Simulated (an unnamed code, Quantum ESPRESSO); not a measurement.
# Tellurium (P3_121): zone-centre phonons

Aim: the zone-centre modes of Tellurium (P3_121).

Main program and level: Quantum ESPRESSO 7.5; DFT LDA, scalar-relativistic, plane waves, GBRV ultrasoft pseudopotentials.

Experimental background.

For Te, hexagonal (trigonal) (bulk reference, 300 K), “Influence of Deposition Method on the Structural and Optical Properties of Ge2Sb2Te5” (2021, pmc:8269865) gives, by Raman, 633 nm: Raman mode (A1 mode) 120 cm⁻¹ [bulk reference sample; assignment from literature].

Report form: the programs' logs are mostly left out.

The database entry behind the starting cell differs from later determinations by our own check (inner coordinate of an old entry), so it need not match the best structure at ambient conditions.

## (1) The structure

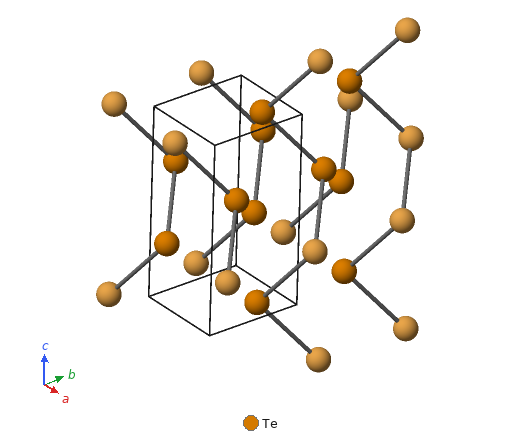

Start, viewed slightly off an axis; tellurium orange. 1×2×1 cells are drawn. Some periodic images of atoms are drawn too.

Coordinates:

```
CELL_PARAMETERS angstrom
4.45400 0.00000 0.00000
-2.22700 3.85728 0.00000
0.00000 0.00000 5.92400
ATOMIC_POSITIONS crystal
Te 0.26900 0.00000 0.33333
Te 0.00000 0.26900 0.66667
Te 0.73100 0.73100 0.00000
```

## (2) A probe with smearing

Before anything dear is run, a loose run with smearing shows whether this is a metal and how far the cell is from rest.

The input, probe.in:

```
 &control
    calculation='scf',
    prefix='x',
    outdir='./tmp',
    pseudo_dir='./pseudo',
    tprnfor=.true.,
    tstress=.true.,
    verbosity='high',
 /
 &system
    ibrav=4,
    celldm(1)=8.41684016,
    celldm(3)=1.33004041,
    nat=3,
    ntyp=1,
    ecutwfc=40.0,
    ecutrho=240.0,
    occupations='smearing',
    smearing='gaussian',
    degauss=0.01,
 /
 &electrons
    conv_thr=1.0d-07,
    mixing_beta=0.7,
    electron_maxstep=100,
 /
ATOMIC_SPECIES
 Te    127.6000  Te.upf
ATOMIC_POSITIONS crystal
 Te     0.269000000   0.000000000   0.333333330
 Te     0.000000000   0.269000000   0.666666670
 Te     0.731000000   0.731000000   0.000000000
K_POINTS automatic
 6 6 4 0 0 0
```

On the command line:

```bash
OMP_NUM_THREADS=1 mpirun -n 8 pw.x -nk 8 -in probe.in > probe.out
```

Hardware: 8 MPI ranks of AMD EPYC 7R43, shared host.

Numbers from this step:

| Quantity | Value |
| --- | --- |
| volume per atom | 33.93 Å³ |
| pressure | -1.888 GPa |
| gap on the k-mesh | 0.1315 eV |

A gap of 0.13 eV on this mesh is too small to trust, so smearing is kept; the start stands at -1.9 GPa.

## (3) Relaxation

The relaxation runs at a cutoff a fifth above that of the response, since stress converges more slowly with the basis than frequencies do. Forces and stress are brought to rest with tight thresholds.

The input, relax.in:

```
 &control
    calculation='vc-relax',
    prefix='x',
    outdir='./tmp',
    pseudo_dir='./pseudo',
    tprnfor=.true.,
    tstress=.true.,
    forc_conv_thr=2.0d-05,
    etot_conv_thr=1.0d-07,
    nstep=40,
 /
 &system
    ibrav=4,
    celldm(1)=8.41684016,
    celldm(3)=1.33004041,
    nat=3,
    ntyp=1,
    ecutwfc=48,
    ecutrho=288.0,
    occupations='smearing',
    smearing='gaussian',
    degauss=0.002,
 /
 &electrons
    conv_thr=1.0d-11,
    mixing_beta=0.7,
    electron_maxstep=100,
 /
 &ions
 /
 &cell
    press_conv_thr=0.2,
 /
ATOMIC_SPECIES
 Te    127.6000  Te.upf
ATOMIC_POSITIONS crystal
 Te     0.269000000   0.000000000   0.333333330
 Te     0.000000000   0.269000000   0.666666670
 Te     0.731000000   0.731000000   0.000000000
K_POINTS automatic
 9 9 6 0 0 0
```

On the command line:

```bash
OMP_NUM_THREADS=1 mpirun -n 8 pw.x -nk 8 -in relax.in > relax.out
```

Relaxation path:

```csv
step,energy less that of the first step (eV),largest force (eV/Å),volume (Å³)
1,0.0000,0.1614,101.78
2,-0.0124,0.1939,100.79
3,-0.0281,0.2279,99.36
4,-0.0460,0.2549,97.34
5,-0.0616,0.2515,94.50
6,-0.0684,0.2048,93.50
7,-0.0782,0.1060,92.85
8,-0.0842,0.0106,93.00
9,-0.0849,0.0161,93.23
10,-0.0851,0.0206,93.30
11,-0.0853,0.0227,93.34
12,-0.0856,0.0218,93.34
13,-0.0860,0.0114,93.27
14,-0.0860,0.0036,93.20
15,-0.0860,0.0000,93.14
16,-0.0860,0.0000,93.13
17,-0.0859,0.0000,93.13
```

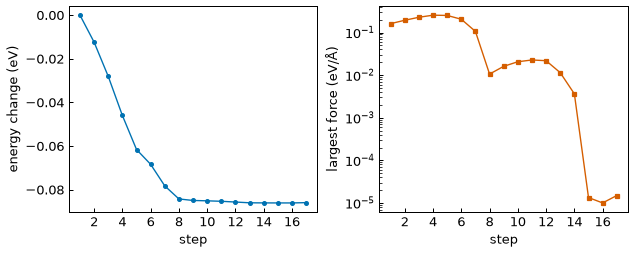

Energy and largest force along the relaxation.

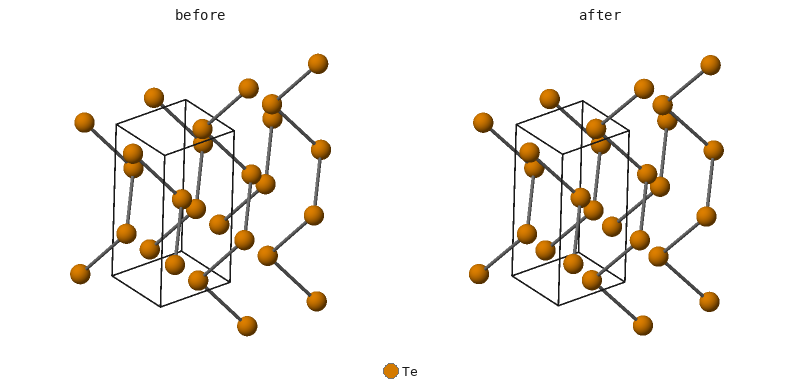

Before and after, at one scale.

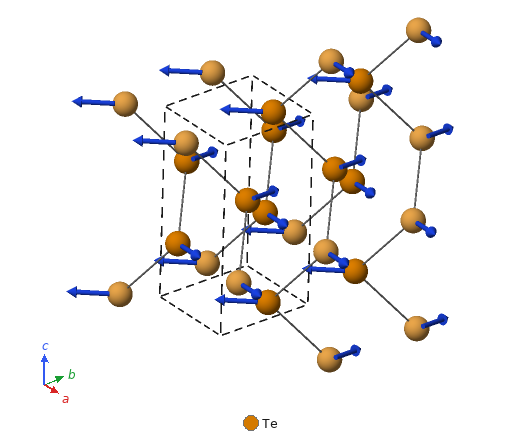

Displacements in the relaxation, exaggerated, measured against the changing cell; the longest in the cell stands for 0.10 Å. 1×2×1 cells are drawn. Some periodic images of atoms are drawn too.

```
conventional cell, symmetrised  before  after  change
                         a (Å)   4.454  4.263  -4.3 %
                         b (Å)   4.454  4.263  -4.3 %
                         c (Å)   5.924  5.917  -0.1 %
              volume (Å³/atom)   33.93  31.04  -8.5 %
```

The atoms that moved most (Å, as changes of fractional coordinates times the final cell):

| atom | dx | dy | dz | length |
| --- | --- | --- | --- | --- |
| Te3 | -0.050 | -0.086 | 0.000 | 0.099 |
| Te1 | 0.099 | 0.000 | 0.000 | 0.099 |
| Te2 | -0.050 | 0.086 | 0.000 | 0.099 |

Final coordinates:

```cif
data_structure
_symmetry_space_group_name_H-M 'P 1'
_symmetry_Int_Tables_number 1
_cell_length_a 4.2631
_cell_length_b 4.2631
_cell_length_c 5.9175
_cell_angle_alpha 90.000
_cell_angle_beta 90.000
_cell_angle_gamma 120.000
_cell_volume 93.13
loop_
_atom_site_label
_atom_site_type_symbol
_atom_site_fract_x
_atom_site_fract_y
_atom_site_fract_z
_atom_site_occupancy
Te1 Te 0.29234 0.00000 0.33333 1
Te2 Te 0.00000 0.29234 0.66667 1
Te3 Te 0.70766 0.70766 0.00000 1
```

The last row of the table of steps is pw.x's closing run on a basis chosen anew for the final cell, so its energy can jump.

Numbers from this step:

| Item | Value |
| --- | --- |
| volume per atom | 31.04 Å³ |
| pressure | 0 GPa |
| gap on the k-mesh | 0 eV |

The volume changes by -8.5 % from the cell with which this run began.

## (4) Ground state

Perturbation theory inherits every error of the wavefunctions, so the threshold is set near the limit of the arithmetic. Smearing stays on, as the first look found no gap above 0.3 eV.

The input, scf.in:

```
 &control
    calculation='scf',
    prefix='x',
    outdir='./tmp',
    pseudo_dir='./pseudo',
    tprnfor=.true.,
    tstress=.true.,
 /
 &system
    ibrav=4,
    celldm(1)=8.05602961,
    celldm(3)=1.38807575,
    nat=3,
    ntyp=1,
    ecutwfc=40.0,
    ecutrho=240.0,
    occupations='smearing',
    smearing='gaussian',
    degauss=0.002,
 /
 &electrons
    conv_thr=1.0d-12,
    mixing_beta=0.7,
    electron_maxstep=100,
 /
ATOMIC_SPECIES
 Te    127.6000  Te.upf
ATOMIC_POSITIONS crystal
 Te     0.292336488   0.000000000   0.333333333
 Te     0.000000000   0.292336488   0.666666667
 Te     0.707663512   0.707663512   0.000000000
K_POINTS automatic
 10 10 6 0 0 0
```

On the command line:

```bash
OMP_NUM_THREADS=1 mpirun -n 8 pw.x -nk 8 -in scf.in > scf.out
```

Numbers from this step:

```yaml
pressure: -0.004667 GPa
gap_on_the_k_mesh: 0.1736 eV
```

The cell stands at -0.0047 GPa, close enough for phonons.

## (5) Linear response at Γ

At q = 0 one unit cell holds all displacements; symmetry groups them into irreducible representations that are solved one by one. With smeared occupations no response to a homogeneous field can be asked.

The input, ph.in:

```
phonons
 &inputph
    prefix='x',
    outdir='./tmp',
    fildyn='g.dyn',
    tr2_ph=1.0d-18,
    alpha_mix(1)=0.4,
    nmix_ph=8,
 /
0.000000000000 0.000000000000 0.000000000000
```

On the command line:

```bash
OMP_NUM_THREADS=1 mpirun -n 8 ph.x -nk 8 -in ph.in > ph.out
```

This step gave:

| Property | Result |
| --- | --- |
| largest acoustic frequency at the zone centre before the sum rule | -6.07 cm⁻¹ |
| highest optical zone-centre mode (no LO-TO term) | 125.1 cm⁻¹ |
| lowest optical zone-centre mode | 78.96 cm⁻¹ |

The acoustic modes at Γ come out as far as 6.1 cm⁻¹ from zero, where they should vanish, a small numerical error.

## (6) Zone-centre analysis

A rigid shift of the crystal must cost nothing, but grids and finite bases break this; the acoustic sum rule is imposed before the matrix is diagonalised again.

The input, dynmat.in:

```
 &input
    fildyn='g.dyn',
    asr='crystal',
    fileig='dynmat.eig',
 /
```

On the command line:

```bash
dynmat.x -in dynmat.in > dynmat.out
```

Unit eigenvectors of the mass-weighted matrix after the sum rule; no LO-TO term. Modes at Γ:

| mode | frequency (cm⁻¹) | symmetry |
| --- | --- | --- |
| 1 | 0.0 | acoustic |
| 2 | 0.0 | acoustic |
| 3 | 0.0 | acoustic |
| 4 | 79.0 | E |
| 5 | 79.0 | E |
| 6 | 89.5 | A2 |
| 7 | 94.0 | A1 |
| 8 | 125.1 | E |
| 9 | 125.1 | E |

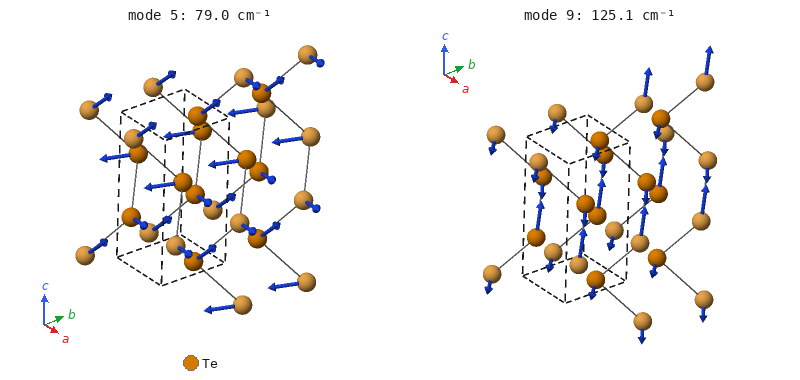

Displacement patterns of modes 5 and 9 at Γ; arrows are exaggerated. 1×2×1 cells are drawn. Some periodic images of atoms are drawn too.

The rule moves no optical mode by more than 0.1 cm⁻¹.

## (7) Sum rules set otherwise: a sum rule for molecules or wires on a crystal

This rule also removes rotations, which suits molecules and not a crystal; it is tried to see the harm.

The input, dynmat.in:

```
 &input
    fildyn='g.dyn',
    asr='zero-dim',
    fileig='dynmat.eig',
 /
```

On the command line:

```bash
dynmat.x -in dynmat.in > dynmat.out
```

The run ended normally, but on settings that are not sound.

The fault: a sum rule for molecules or wires on a crystal; 3 optical modes are projected out to zero frequency, as if they were rotations.

For a crystal the rule has to be 'simple' or 'crystal'.

Zone-centre frequencies as printed; negative means imaginary. Modes:

| mode | frequency (cm⁻¹) |
| --- | --- |
| 1 | 0 |
| 2 | 0 |
| 3 | 0 |
| 4 | 0 |
| 5 | 0 |
| 6 | 0 |
| 7 | 84.66 |
| 8 | 111.3 |
| 9 | 117.5 |

## (8) The same in the unnamed code

The same cell goes through another code, with its own cutoff. The potentials differ. Its k mesh is centred on Γ.

This step: DFT LDA, scalar-relativistic, plane waves, PseudoDojo norm-conserving pseudopotentials (unnamed code).

The input, input.yaml:

```yaml
crystal:
  lattice:
    - [4.2630672776, 0.0, 0.0]
    - [-2.1315336377, 3.6919245611, 0.0]
    - [0.0, 0.0, 5.9174602988]
  atoms:
    - { symbol: Te, position: [0.292336488, 0.0, 0.3333333333] }
    - { symbol: Te, position: [0.0, 0.292336488, 0.6666666667] }
    - { symbol: Te, position: [0.707663512, 0.707663512, 0.0] }
kpoints:
  mp_grid: { grid: [10, 10, 6] }
hamiltonian:
  xc: lda
  pseudopotentials: { kind: nc, accuracy: standard }
scf:
  occupations: { method: gaussian, width: 0.02721 }
output:
  eigenvalues: true
phonons:
  method: dfpt
```

On the command line:

```bash
dft run input.yaml --threads 8 --pin off --max-ram 16384MiB --backend cpu --events-out ev --progress --plain --runs-dir out
```

The job ended after 81 s (8 threads; peak memory 5.6 GiB; 10 min of CPU time).

Read from the output:

* gap on the k-mesh: 0.1911 eV
* sum-rule residual before enforcement: 1.85e-4 eV/Å²
* highest optical zone-centre mode (no LO-TO term): 121.7 cm⁻¹
* lowest optical zone-centre mode: 75.91 cm⁻¹

## (9) The two compared: QE GBRV and the unnamed code, PseudoDojo

Worked out from the results:

| Property | Result |
| --- | --- |
| root-mean-square difference | 3.63 cm⁻¹ |
| largest difference | 5.49 cm⁻¹ |

Frequencies side by side, by row:

| q (reciprocal lattice) | mode | QE GBRV (cm⁻¹) | unnamed code, PseudoDojo (cm⁻¹) |
| --- | --- | --- | --- |
| 0 0 0 | 1 | 0 | 0 |
| 0 0 0 | 2 | 0 | 0 |
| 0 0 0 | 3 | 0 | 0 |
| 0 0 0 | 4 | 78.96 | 75.91 |
| 0 0 0 | 5 | 78.96 | 75.91 |
| 0 0 0 | 6 | 89.53 | 86.99 |
| 0 0 0 | 7 | 93.96 | 88.47 |
| 0 0 0 | 8 | 125.1 | 121.7 |
| 0 0 0 | 9 | 125.1 | 121.7 |

At the zone centre the largest difference (acoustic modes at Γ apart) is 4 % of the highest mode.

## (10) The same in the unnamed code

The same cell goes through another code, with its own cutoff. It uses its own PAW datasets, so the potentials differ. Its k mesh is centred on Γ.

This step: DFT LDA, scalar-relativistic, plane waves, PAW (unnamed code).

input.yaml: that of step 8 with these lines changed.

```diff
@@ -13,3 +13,2 @@
   xc: lda
-  pseudopotentials: { kind: nc, accuracy: standard }
 scf:
```

It took 23 s on 8 threads; peak memory 1.7 GiB.

Numbers from this step:

```
gap on the k-mesh                                : 0.1927 eV
sum-rule residual before enforcement             : 5.09e-5 eV/Å²
highest optical zone-centre mode (no LO-TO term) : 121.4 cm⁻¹
lowest optical zone-centre mode                  : 76.26 cm⁻¹
```

## (11) Side by side: QE GBRV and the unnamed code, PAW

Numbers from this step:

```yaml
root_mean_square_difference: 3.6 cm⁻¹
largest_difference: 5.62 cm⁻¹
```

Frequencies side by side, by row:

| q (reciprocal lattice) | mode | QE GBRV (cm⁻¹) | unnamed code, PAW (cm⁻¹) |
| --- | --- | --- | --- |
| 0 0 0 | 1 | 0 | 0 |
| 0 0 0 | 2 | 0 | 0 |
| 0 0 0 | 3 | 0 | 0 |
| 0 0 0 | 4 | 78.96 | 76.26 |
| 0 0 0 | 5 | 78.96 | 76.26 |
| 0 0 0 | 6 | 89.53 | 87.54 |
| 0 0 0 | 7 | 93.96 | 88.34 |
| 0 0 0 | 8 | 125.1 | 121.4 |
| 0 0 0 | 9 | 125.1 | 121.4 |

At the zone centre the largest difference (acoustic modes at Γ apart) is 4 % of the highest mode.

## (12) What came out

* space group after relaxation: P3_121
* volume per atom: 31.0 Å³
* gap on the k-mesh: 0.174 eV
* highest optical zone-centre mode (no LO-TO term): 125.1 cm⁻¹
* lowest optical zone-centre mode: 79.0 cm⁻¹
* imaginary optical modes at the zone centre (no q mesh in this session): none
* largest difference from the unnamed code, PseudoDojo: 5.49 cm⁻¹

At the LDA level the optical modes of Tellurium (P3_121) at the zone centre run from 79 to 125 cm⁻¹. Of the 6 optical modes, 4 are both infrared and Raman active, 1 is infrared active alone and 1 is Raman active alone. QE GBRV and the unnamed code, PseudoDojo differ by 3.6 cm⁻¹ in the root mean square and by 5.5 cm⁻¹ at most, 4.4 % of the highest mode compared (acoustic modes at Γ left out); the two use different potentials, and the cell was not relaxed for the second set. QE GBRV and the unnamed code, PAW differ by 3.6 cm⁻¹ in the root mean square and by 5.6 cm⁻¹ at most, 4.5 % of the highest mode compared (acoustic modes at Γ left out); the two use different potentials, and the cell was not relaxed for the second set. These are harmonic frequencies at zero temperature: anharmonic shifts and linewidths and thermal expansion are left out. Spin-orbit coupling is left out, which can matter for the heavy elements here. The LDA runs differ in the fit of the correlation energy, Perdew-Zunger in some and Perdew-Wang in others.

Computed beside measured:

```
                  quantity  measured  LDA GBRV ultrasoft, Quantum ESPRESSO
Raman mode, A1 mode (cm⁻¹)       120                          94 (-21.7 %)
```

Measured values from pmc:8269865 (2021).

How well it matches: The Raman mode is off by -21.7 %: a clear miss. The grades are ours: good and fair within 3 and 7 % for the Raman mode. 2 further measured lines are left out: they lack a usable label, or no computed mode of their label or degeneracy could be paired (by label, or within 15 % without labels). For Raman mode the calculation has a static lattice, without zero-point motion or thermal expansion (measured at up to 300 K).

[Host names and launcher messages were left out of these logs when they were recorded.]

[Logs are printed without paths, hosts, clocks, repeated set-up lines and the standing remarks that a program may print on its own settings, such as how far it seeks lower states.]

[Hosts, paths, dates, database ids (printed as entryN), source tags and the programs' standing remarks are cut or masked in the printed files.]
